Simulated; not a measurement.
# The crystal structure of SrNbO₃

SrNbO₃ in the tetragonal space group P4/mbm; a = 5.640 Å and c = 4.049 Å. This is the relaxed structure, by PBEsol.

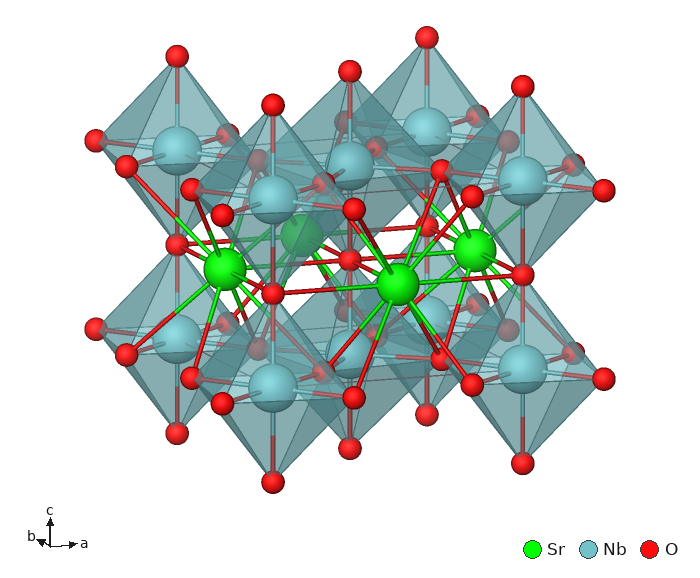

The Nb atoms sit inside the shaded polyhedra. The frame is the conventional cell. Atoms beyond the cell are drawn where they complete the neighbours of those inside.

Each Sr has twelve O neighbours, eight at 2.65–2.82 Å and four at 3.04 Å, at the corners of a distorted cuboctahedron. Around each Nb lie six O, at the corners of an octahedron, 2.01–2.02 Å away. The SrO₁₂ cuboctahedra share faces and corners with one another. The NbO₆ octahedra share corners with one another. Each O is bound to two Nb and four Sr. Taken together, the bonds run through the whole crystal in three dimensions.

The conventional cell holds 2 formula units in 128.8 Å³, which makes a density of 5.89 g/cm³. The run says nothing on whether this crystal structure is the stable one.

The run (cell relaxation, PBEsol, SrNbO3, 10 atoms, k-mesh 10×6×6, cutoff 420 eV) took 28 s on 4 threads of Intel Xeon 6975P-C (Granite Rapids), shared host.
